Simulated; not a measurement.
# CaZnF4 (I4_1/a): the host for defect calculations, part 2 of 3

Before any defect goes in: CaZnF4 (I4_1/a) at rest, and how it screens a charge.

Plane-wave PAW DFT, PBEsol; relaxation of the host's cell and atoms (the session's first sound run).

So far. Step 3 (Dielectric tensors of the host): The principal values of the electronic dielectric tensor are 2.40, 2.43 and 2.43. The principal values of the static dielectric tensor are 11.12, 13.46 and 13.46. The relaxed cell has a = 5.251, c = 10.989 Å (conventional setting).

## 4. Primitive cell on a dense mesh

A dense mesh gives the host's converged energy, against which the supercell's sampling is tested.

This step: plane-wave PAW DFT, PBEsol; single point of the host's primitive cell on a dense mesh.

File dense/input.yaml:

```yaml
crystal:
  lattice:
    - [-2.6257448403, 2.6257448403, 5.4947483736]
    - [2.6257448403, -2.6257448403, 5.4947483736]
    - [2.6257448403, 2.6257448403, -5.4947483736]
  atoms:
    - { symbol: Ca, position: [0.75, 0.25, 0.5] }
    - { symbol: Ca, position: [0.0, 0.0, 0.0] }
    - { symbol: Zn, position: [0.25, 0.75, 0.5] }
    - { symbol: Zn, position: [0.5, 0.5, 0.0] }
    - { symbol: F, position: [0.3399048566, 0.9222935898, 0.9400737412] }
    - { symbol: F, position: [0.6722935898, 0.2322198486, 0.0823887332] }
    - { symbol: F, position: [0.1498311155, 0.5899048566, 0.9176112668] }
    - { symbol: F, position: [0.9822198486, 0.3998311155, 0.0599262588] }
    - { symbol: F, position: [0.7677801514, 0.8501688845, 0.4400737412] }
    - { symbol: F, position: [0.6001688845, 0.6600951434, 0.5823887332] }
    - { symbol: F, position: [0.0777064102, 0.0177801514, 0.4176112668] }
    - { symbol: F, position: [0.4100951434, 0.3277064102, 0.5599262588] }
basis:
  ecutwfc: 420
  xc_grid: 2
hamiltonian:
  xc: pbesol
kpoints:
  mp_grid: { grid: [8, 8, 8] }
scf:
  occupations: { method: fermi_dirac, width: 0.01 }
  max_iter: 80
```

The run is started by

```console
> dft run input.yaml --threads 4 --pin off --max-ram 7536MiB --backend cpu --events-out ev --progress --plain --runs-dir out
```

Numbers of over 12 decimals in the logs are rounded to 6 here.

What it wrote:

```text
[...]
Crystal: 12 atoms, lattice volume = 151.535 Å³
Basis set: ecut = 420 eV, 2987 PW (Γ), exchange–correlation on 90×90×90 points (8 copies of the dense FFT grid, shifted against one another)
Bands: 62, of which v1, the nominal top of the filled ones, is band 50 counted from 1 (49 counted from 0)
Symmetry: 8 space group operations
[...]
k-points: 78 of 512
[...]
SCF iter   1: F=—  HF=-16567.892230 eV  |F-HF|=—  |Δ(HF+E_count)|=         —  Δρ=1.57e-2  dr2=2.34e-1  ethr=1.77e-3  ⟨swp⟩=8.0  Hψ=22426  notcnv=0  defer=53
[...]
SCF iter   7: F=-16567.825490 eV  HF=-16567.825490 eV  |F-HF|=1.63e-7  |Δ(HF+E_count)|=   3.31e-6  Δρ=5.75e-6  dr2=6.98e-8  ethr=1.52e-10  ⟨swp⟩=3.0  Hψ=11272  notcnv=0
SCF 1 converged in 7 iterations: F = -16567.825490 eV  dr2 = 6.98e-8
[...]
SCF converged after 7 iterations
Free energy (F): -16567.825490 eV
[...]
Internal energy: -16567.825490 eV  (E = F + TS)
E sigma→0 (E₀):  -16567.825490 eV
Fermi energy:    5.774081 eV
[...]
```

It took 5.9 s on 4 threads of Intel Xeon Platinum 8375C at 2.90GHz (Ice Lake), shared host; peak memory 0.92 GiB.

## 5. Self-consistent run

This step: plane-wave PAW DFT, PBEsol; single point of the defect-free supercell, a test of its k-points.

System of this step: CaZnF4 (I4_1/a). The cell holds 48 atoms: 8 Ca, 8 Zn and 32 F. Cell: a = 7.427 Å, b = 7.427 Å, c = 10.989 Å, α = 90.0°, β = 90.0°, γ = 90.0°.

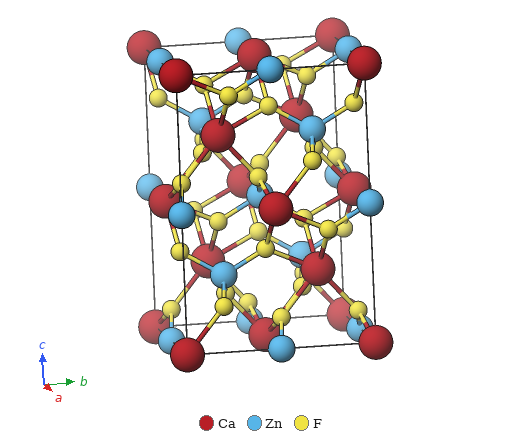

The cell of this step (calcium red, zinc blue, fluorine yellow). Some periodic images of atoms are drawn too.

File pristine.sampling/input.yaml:

```yaml
crystal:
  lattice:
    - [5.2514896806, 5.2514896806, 0.0]
    - [-5.2514896806, 5.2514896806, 0.0]
    - [0.0, 0.0, 10.9894967471]
  atoms:
    - { symbol: Ca, position: [0.25, 0.25, 0.25] }
    - { symbol: Ca, position: [0.25, 0.75, 0.75] }
    - { symbol: Ca, position: [0.75, 0.25, 0.75] }
    - { symbol: Ca, position: [0.75, 0.75, 0.25] }
    - { symbol: Ca, position: [0.0, 0.0, 0.0] }
    - { symbol: Ca, position: [0.0, 0.5, 0.5] }
    - { symbol: Ca, position: [0.5, 0.0, 0.5] }
    - { symbol: Ca, position: [0.5, 0.5, 0.0] }
    - { symbol: Zn, position: [0.25, 0.25, 0.75] }
    - { symbol: Zn, position: [0.25, 0.75, 0.25] }
    - { symbol: Zn, position: [0.75, 0.25, 0.25] }
    - { symbol: Zn, position: [0.75, 0.75, 0.75] }
    - { symbol: Zn, position: [0.0, 0.0, 0.5] }
    - { symbol: Zn, position: [0.0, 0.5, 0.0] }
    - { symbol: Zn, position: [0.5, 0.0, 0.0] }
    - { symbol: Zn, position: [0.5, 0.5, 0.5] }
    - { symbol: F, position: [0.4700368706, 0.2088056334, 0.6610623526] }
    - { symbol: F, position: [0.4700368706, 0.7088056334, 0.1610623526] }
    - { symbol: F, position: [0.9700368706, 0.2088056334, 0.1610623526] }
    - { symbol: F, position: [0.9700368706, 0.7088056334, 0.6610623526] }
    - { symbol: F, position: [0.0411943666, 0.2200368706, 0.4110623526] }
    - { symbol: F, position: [0.0411943666, 0.7200368706, 0.9110623526] }
    - { symbol: F, position: [0.5411943666, 0.2200368706, 0.9110623526] }
    - { symbol: F, position: [0.5411943666, 0.7200368706, 0.4110623526] }
    - { symbol: F, position: [0.4588056334, 0.2799631294, 0.4110623526] }
    - { symbol: F, position: [0.4588056334, 0.7799631294, 0.9110623526] }
    - { symbol: F, position: [0.9588056334, 0.2799631294, 0.9110623526] }
    - { symbol: F, position: [0.9588056334, 0.7799631294, 0.4110623526] }
    - { symbol: F, position: [0.0299631294, 0.2911943666, 0.6610623526] }
    - { symbol: F, position: [0.0299631294, 0.7911943666, 0.1610623526] }
    - { symbol: F, position: [0.5299631294, 0.2911943666, 0.1610623526] }
    - { symbol: F, position: [0.5299631294, 0.7911943666, 0.6610623526] }
    - { symbol: F, position: [0.2200368706, 0.4588056334, 0.0889376474] }
    - { symbol: F, position: [0.2200368706, 0.9588056334, 0.5889376474] }
    - { symbol: F, position: [0.7200368706, 0.4588056334, 0.5889376474] }
    - { symbol: F, position: [0.7200368706, 0.9588056334, 0.0889376474] }
    - { symbol: F, position: [0.2911943666, 0.4700368706, 0.8389376474] }
    - { symbol: F, position: [0.2911943666, 0.9700368706, 0.3389376474] }
    - { symbol: F, position: [0.7911943666, 0.4700368706, 0.3389376474] }
    - { symbol: F, position: [0.7911943666, 0.9700368706, 0.8389376474] }
    - { symbol: F, position: [0.2088056334, 0.0299631294, 0.8389376474] }
    - { symbol: F, position: [0.2088056334, 0.5299631294, 0.3389376474] }
    - { symbol: F, position: [0.7088056334, 0.0299631294, 0.3389376474] }
    - { symbol: F, position: [0.7088056334, 0.5299631294, 0.8389376474] }
    - { symbol: F, position: [0.2799631294, 0.0411943666, 0.0889376474] }
    - { symbol: F, position: [0.2799631294, 0.5411943666, 0.5889376474] }
    - { symbol: F, position: [0.7799631294, 0.0411943666, 0.5889376474] }
    - { symbol: F, position: [0.7799631294, 0.5411943666, 0.0889376474] }
basis:
  ecutwfc: 420
  xc_grid: 2
hamiltonian:
  xc: pbesol
kpoints:
  mp_grid: { grid: [1, 1, 1] }
scf:
  occupations: { method: fermi_dirac, width: 0.01 }
  max_iter: 80
```

What it wrote:

```text
[...]
Crystal: 48 atoms, lattice volume = 606.140 Å³
Basis set: ecut = 420 eV, 11893 PW (Γ), exchange–correlation on 100×100×150 points (8 copies of the dense FFT grid, shifted against one another)
Bands: 248, of which v1, the nominal top of the filled ones, is band 200 counted from 1 (199 counted from 0)
Symmetry: 32 space group operations
[...]
k-points: 1
[...]
SCF iter   1: F=—  HF=-66271.413994 eV  |F-HF|=—  |Δ(HF+E_count)|=         —  Δρ=1.54e-2  dr2=8.85e-1  ethr=1.77e-3  ⟨swp⟩=7.0  Hψ=1082  notcnv=0  defer=10
[...]
SCF iter   7: F=-66271.155053 eV  HF=-66271.155052 eV  |F-HF|=7.30e-7  |Δ(HF+E_count)|=   5.22e-6  Δρ=5.97e-6  dr2=3.39e-7  ethr=1.52e-10  ⟨swp⟩=3.0  Hψ=572  notcnv=0
SCF 1 converged in 7 iterations: F = -66271.155053 eV  dr2 = 3.39e-7
[...]
SCF converged after 7 iterations
Free energy (F): -66271.155053 eV
[...]
Internal energy: -66271.155053 eV  (E = F + TS)
E sigma→0 (E₀):  -66271.155053 eV
Fermi energy:    5.766138 eV
[...]
```

Run time: 2 s. Hardware: 4 threads; peak memory 0.78 GiB.

Numbers from this step:

```
energy over dense mesh : 0.003061 eV/atom
```

## 6. Defect free supercell relaxed from its symmetric sites

This cell, the one that will hold the defects, is built from the relaxed host. Its coarser k-points can move the atoms a little, so it is relaxed from the symmetric sites, as the reference for the test of stability.

This step: plane-wave PAW DFT, PBEsol; relaxation of the defect-free supercell from its symmetric sites.

pristine.symmetric/input.yaml, as its differences from pristine.sampling/input.yaml of step 5:

```diff
@@ -64 +64,12 @@
   max_iter: 80
+output:
+  forces: true
+relax:
+  f_tol: 0.01
+  max_steps: 60
+  escape_saddle: false
+checkpoint:
+  write: "../pristine.symmetric.run"
+  compress: false
+  write_wavefunctions: false
+  write_every: 100000
```

What it wrote:

```text
[...]
Crystal: 48 atoms, lattice volume = 606.140 Å³
Basis set: ecut = 420 eV, 11893 PW (Γ), exchange–correlation on 100×100×150 points (8 copies of the dense FFT grid, shifted against one another)
Bands: 248, of which v1, the nominal top of the filled ones, is band 200 counted from 1 (199 counted from 0)
Symmetry: 32 space group operations
[...]
k-points: 1
[...]
SCF iter   1: F=—  HF=-66271.413994 eV  |F-HF|=—  |Δ(HF+E_count)|=         —  Δρ=1.54e-2  dr2=8.85e-1  ethr=1.77e-3  ⟨swp⟩=7.0  Hψ=1082  notcnv=0  defer=10
[...]
SCF iter   7: F=-66271.155053 eV  HF=-66271.155052 eV  |F-HF|=7.20e-7  |Δ(HF+E_count)|=   5.23e-6  Δρ=6.03e-6  dr2=3.40e-7  ethr=6.25e-10  ⟨swp⟩=4.0  Hψ=779  notcnv=0
SCF 1 converged in 7 iterations: F = -66271.155053 eV  dr2 = 3.40e-7
[...]
relax step   1: F+E_penalty+E_count = -66271.15505295 eV  Δ(F+E_penalty+E_count) = +0.000e0 eV  max|allowed force component| = 9.118e-3 eV/Å  Δτ_max = 0.0000 Å  (7 SCF iters, dr2 threshold 2.50e-6 eV, accepted)
[...]
SCF iter   3: F=-66271.155053 eV  HF=-66271.155053 eV  |F-HF|=3.64e-8  |Δ(HF+E_count)|=   3.89e-7  Δρ=3.15e-6  dr2=6.36e-8  ethr=2.50e-11  ⟨swp⟩=4.0  Hψ=779  notcnv=0
SCF 2 converged in 3 iterations: F = -66271.155053 eV  dr2 = 6.36e-8
relax step   2: F+E_penalty+E_count = -66271.15505305 eV  Δ(F+E_penalty+E_count) = -1.003e-7 eV  max|allowed force component| = 9.117e-3 eV/Å  Δτ_max = 0.0000 Å  (3 SCF iters, accepted)
SCF converged after 3 iterations
Free energy (F): -66271.155053 eV
[...]
Internal energy: -66271.155053 eV  (E = F + TS)
E sigma→0 (E₀):  -66271.155053 eV
Fermi energy:    5.766035 eV
[...]
--- Forces (eV/Å), atoms counted from 1 ---
  atom   1  Ca     0.00000000     0.00000000     0.00000000
  atom   2  Ca     0.00000000    -0.00000000    -0.00000000
  atom   3  Ca     0.00000000    -0.00000000    -0.00000000
  atom   4  Ca     0.00000000     0.00000000    -0.00000000
  atom   5  Ca     0.00000000     0.00000000    -0.00000000
  atom   6  Ca     0.00000000     0.00000000     0.00000000
  atom   7  Ca     0.00000000     0.00000000    -0.00000000
  atom   8  Ca     0.00000000    -0.00000000    -0.00000000
  atom   9  Zn    -0.00000000    -0.00000000    -0.00000000
  atom  10  Zn    -0.00000000    -0.00000000    -0.00000000
  atom  11  Zn    -0.00000000    -0.00000000    -0.00000000
  atom  12  Zn    -0.00000000    -0.00000000    -0.00000000
  atom  13  Zn    -0.00000000    -0.00000000     0.00000000
  atom  14  Zn    -0.00000000    -0.00000000    -0.00000000
  atom  15  Zn    -0.00000000    -0.00000000    -0.00000000
  atom  16  Zn    -0.00000000    -0.00000000    -0.00000000
  atom  17  F     -0.00859670     0.00911717    -0.00063797
  atom  18  F     -0.00859670     0.00911717    -0.00063797
  atom  19  F     -0.00859670     0.00911717    -0.00063797
  atom  20  F     -0.00859670     0.00911717    -0.00063797
  atom  21  F     -0.00911717    -0.00859670    -0.00063797
  atom  22  F     -0.00911717    -0.00859670    -0.00063797
  atom  23  F     -0.00911717    -0.00859670    -0.00063797
  atom  24  F     -0.00911717    -0.00859670    -0.00063797
  atom  25  F      0.00911717     0.00859670    -0.00063797
  atom  26  F      0.00911717     0.00859670    -0.00063797
  atom  27  F      0.00911717     0.00859670    -0.00063797
  atom  28  F      0.00911717     0.00859670    -0.00063797
  atom  29  F      0.00859670    -0.00911717    -0.00063797
  atom  30  F      0.00859670    -0.00911717    -0.00063797
  atom  31  F      0.00859670    -0.00911717    -0.00063797
  atom  32  F      0.00859670    -0.00911717    -0.00063797
  atom  33  F     -0.00859670     0.00911717     0.00063797
  atom  34  F     -0.00859670     0.00911717     0.00063797
  atom  35  F     -0.00859670     0.00911717     0.00063797
  atom  36  F     -0.00859670     0.00911717     0.00063797
  atom  37  F     -0.00911717    -0.00859670     0.00063797
  atom  38  F     -0.00911717    -0.00859670     0.00063797
  atom  39  F     -0.00911717    -0.00859670     0.00063797
  atom  40  F     -0.00911717    -0.00859670     0.00063797
  atom  41  F      0.00911717     0.00859670     0.00063797
  atom  42  F      0.00911717     0.00859670     0.00063797
  atom  43  F      0.00911717     0.00859670     0.00063797
  atom  44  F      0.00911717     0.00859670     0.00063797
  atom  45  F      0.00859670    -0.00911717     0.00063797
  atom  46  F      0.00859670    -0.00911717     0.00063797
  atom  47  F      0.00859670    -0.00911717     0.00063797
  atom  48  F      0.00859670    -0.00911717     0.00063797
  max |Σ_I F_I| component: 2.26e-17 eV/Å
--- Relaxed structure (2 steps of the walk, 2 accepted, 0 SCFs on fresh bases) ---
  F+E_penalty+E_count = -66271.15505305 eV   max|allowed force component| = 9.117e-3 eV/Å
  atoms:
    - { symbol: Ca, position: [0.250000, 0.250000, 0.25] }
    - { symbol: Ca, position: [0.250000, 0.750000, 0.750000] }
    - { symbol: Ca, position: [0.750000, 0.250000, 0.750000] }
    - { symbol: Ca, position: [0.750000, 0.750000, 0.25] }
    - { symbol: Ca, position: [0.0, 0.0, 0.0] }
    - { symbol: Ca, position: [0.0, 0.500000, 0.5] }
    - { symbol: Ca, position: [0.500000, 0.0, 0.5] }
    - { symbol: Ca, position: [0.500000, 0.500000, 0.0] }
    - { symbol: Zn, position: [0.250000, 0.250000, 0.750000] }
    - { symbol: Zn, position: [0.250000, 0.750000, 0.25] }
    - { symbol: Zn, position: [0.750000, 0.250000, 0.25] }
    - { symbol: Zn, position: [0.750000, 0.750000, 0.750000] }
    - { symbol: Zn, position: [0.0, 0.0, 0.5] }
    - { symbol: Zn, position: [0.0, 0.500000, 0.0] }
    - { symbol: Zn, position: [0.500000, 0.0, 0.0] }
    - { symbol: Zn, position: [0.500000, 0.500000, 0.5] }
    - { symbol: F, position: [0.4700368706, 0.208806, 0.6610623526] }
    - { symbol: F, position: [0.4700368706, 0.708806, 0.1610623526] }
    - { symbol: F, position: [0.970037, 0.208806, 0.1610623526] }
    - { symbol: F, position: [0.970037, 0.708806, 0.6610623526] }
    - { symbol: F, position: [0.041194, 0.220037, 0.411062] }
    - { symbol: F, position: [0.041194, 0.7200368706, 0.9110623526] }
    - { symbol: F, position: [0.541194, 0.220037, 0.9110623526] }
    - { symbol: F, position: [0.5411943666, 0.720037, 0.411062] }
    - { symbol: F, position: [0.458806, 0.2799631294, 0.411062] }
    - { symbol: F, position: [0.458806, 0.779963, 0.9110623526] }
    - { symbol: F, position: [0.958806, 0.279963, 0.9110623526] }
    - { symbol: F, position: [0.958806, 0.779963, 0.411062] }
    - { symbol: F, position: [0.029963, 0.291194, 0.6610623526] }
    - { symbol: F, position: [0.029963, 0.791194, 0.1610623526] }
    - { symbol: F, position: [0.529963, 0.291194, 0.1610623526] }
    - { symbol: F, position: [0.5299631294, 0.791194, 0.6610623526] }
    - { symbol: F, position: [0.220037, 0.458806, 0.088938] }
    - { symbol: F, position: [0.2200368706, 0.958806, 0.5889376474] }
    - { symbol: F, position: [0.7200368706, 0.458806, 0.5889376474] }
    - { symbol: F, position: [0.720037, 0.958806, 0.088938] }
    - { symbol: F, position: [0.291194, 0.470037, 0.8389376474] }
    - { symbol: F, position: [0.291194, 0.970037, 0.3389376474] }
    - { symbol: F, position: [0.791194, 0.4700368706, 0.3389376474] }
    - { symbol: F, position: [0.791194, 0.970037, 0.8389376474] }
    - { symbol: F, position: [0.208806, 0.029963, 0.8389376474] }
    - { symbol: F, position: [0.208806, 0.529963, 0.3389376474] }
    - { symbol: F, position: [0.708806, 0.029963, 0.3389376474] }
    - { symbol: F, position: [0.708806, 0.529963, 0.8389376474] }
    - { symbol: F, position: [0.2799631294, 0.041194, 0.088938] }
    - { symbol: F, position: [0.279963, 0.541194, 0.5889376474] }
    - { symbol: F, position: [0.7799631294, 0.041194, 0.5889376474] }
    - { symbol: F, position: [0.779963, 0.5411943666, 0.088938] }
```

Run time: 3.2 s. Hardware: 4 threads; peak memory 0.83 GiB; 11 s of CPU time.

No atom moved by 0.005 Å in the relaxation.

(Part 2 of 3 ends here.)

[Logs are printed without paths, hosts, clocks, repeated set-up lines and the standing remarks that a program may print on its own settings, such as how far it seeks lower states.]

[Hosts, paths, dates, database ids (printed as entryN), source tags and the programs' standing remarks are cut or masked in the printed files.]

[Runs of the host that timed out are not shown.]

[For some hosts the program warned that the k-mesh of the response run may be too coarse for force constants and the static dielectric constant; such warnings are not always shown.]
